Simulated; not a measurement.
# AlN (P6_3mc): ε0 along the axis against volume, fitted and tested on a withheld row

The database entry behind the starting cell differs from later determinations by our own check (inner coordinate u about 0.002 short), so it need not match the best structure at ambient conditions.

System: AlN (P6_3mc), 2 N and 2 Al in the cell. From the study “AlN (P6_3mc): zone-centre modes under pressure”.

Method: DFT LDA, scalar-relativistic, plane waves, PAW; PAW set soft_1. Settings shared by all rows: cutoff 420 eV, 9×9×6 k-mesh. The PAW files were made for PBE; the program adapts parts of them to the functional of the run, but their partial waves stay those of PBE, an approximation that was not tested in this session. Only the zone centre was solved, so an instability at another wavevector cannot show here.

Each row is one cell with its response, relaxed at fixed volume as far as symmetry leaves anything free; energies are extrapolated to zero smearing, and E0 is that at rest; the axis is the Cartesian z axis of the cell; shape and atoms are relaxed in each cell where symmetry leaves them free.

Computed values, one withheld:

| volume (Å³/atom) | ε0 along the axis |
| --- | --- |
| 9.1886 | ? |
| 9.3928 | 8.812 |
| 9.597 | 8.964 |
| 9.8012 | 9.132 |
| 10.005 | 9.315 |
| 10.107 | 9.411 |
| 10.21 | 9.511 |
| 10.414 | 9.720 |
| 10.618 | 9.943 |
| 10.822 | 10.178 |

Choose a law, fit it, and give the withheld ε0 along the axis (volume = 9.1886 Å³/atom).

**Law.** No simple law fixes how ε0 follows the volume; over a few percent its logarithm is smooth, so a cubic in u = ln(V/10.107) is fitted. In symbols, ln ε0 = c0 + c1 u + c2 u² + c3 u³.

**Fit.** Least squares on 9 rows gives c0 = 2.24183, c1 = 1.03211, c2 = 1.75512 and c3 = -1.16586.

```
volume (Å³/atom)   ln ε0  computed      fit  computed − fit
          9.3928  2.1761     8.812   8.8117          0.0003
           9.597  2.1932     8.964   8.9644         -0.0004
          9.8012  2.2118     9.132   9.1322         -0.0002
          10.005  2.2316     9.315   9.3142          0.0008
          10.107  2.2419     9.411   9.4105          0.0005
           10.21  2.2524     9.511   9.5112         -0.0002
          10.414  2.2742     9.720   9.7207         -0.0007
          10.618  2.2969     9.943   9.9430          0.0000
          10.822  2.3202    10.178  10.1778          0.0002
```

At u = 0 the slope d ln ε0 / d ln V is 1.03, so ε0 rises as the cell expands.

**Prediction.** At volume = 9.1886 Å³/atom, the fit gives ln ε0 = 2.1604, so the law predicts 8.6750. The computed value is 8.679, 0.0040 above the prediction (under 0.1 % of it). The row lies beyond the fitted rows, so this is an extrapolation.

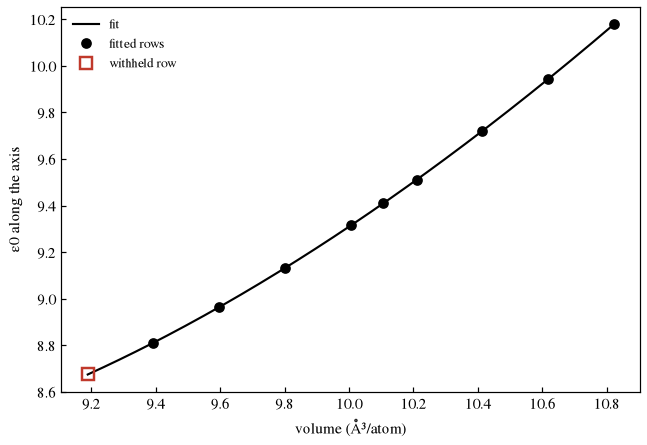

The rows, the fitted law and the withheld row.

Measured cost of this study's runs, whether or not they are used above (LDA, AlN, 4 atoms, k-mesh 9×9×6, cutoff 420 eV), all on 8 threads of AMD EPYC 7B13 (Zen 3), shared host:

| run | runs | wall time |
| --- | --- | --- |
| cell relaxation | 11 | 0.87 to 3.6 s each |
| DFPT phonons and Raman tensors | 1 | 52 s |
| DFPT phonons | 9 | 9.9 to 11 s each |

[Logs are printed without paths, hosts, clocks, repeated set-up lines and the standing remarks that a program may print on its own settings, such as how far it seeks lower states.]

[Hosts, paths, dates, database ids (printed as entryN), source tags and the programs' standing remarks are cut or masked in the printed files.]
